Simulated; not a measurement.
# Br on the O site in Na₃BrO: how the atoms around it move

Br on the O site in Na₃BrO, a crystal with space group Pm3̄m: charge state +1, in a supercell of 60 atoms. The atoms were relaxed with PBEsol.

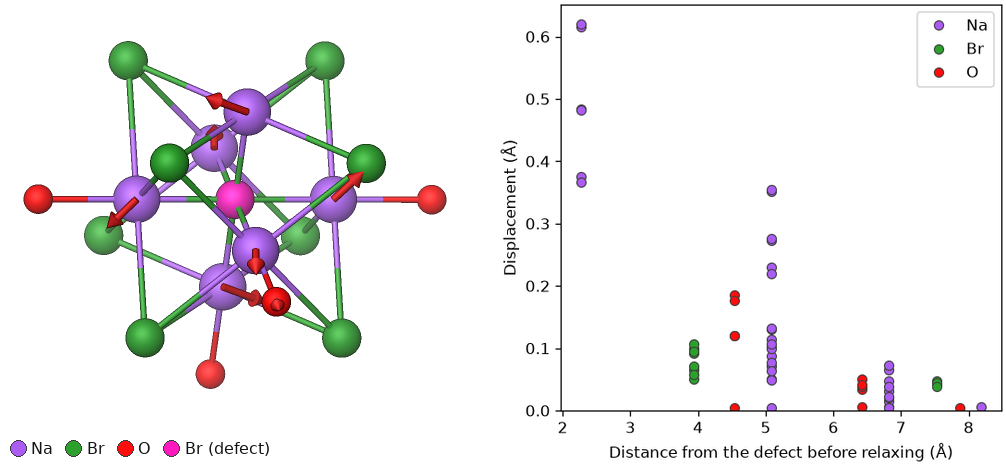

Left: the surroundings of the defect before relaxing, with arrows 2 times as long as the displacements. Right: how far each other atom moves.

The nearest neighbours of the Br atom are six Na. Their distance from it grows from 2.27 to 2.61 Å on average. The largest displacement of another atom is 0.62 Å; beyond 4.5 Å, half the shortest distance between a defect and its periodic image, no atom moves by more than 0.36 Å.

Measured cost: 3.3 min on 4 threads of Arm Neoverse V1, shared host (relaxation of atoms, PBEsol, Na36Br13O11, 60 atoms, charge +1, k-mesh 1×1×1, cutoff 420 eV).
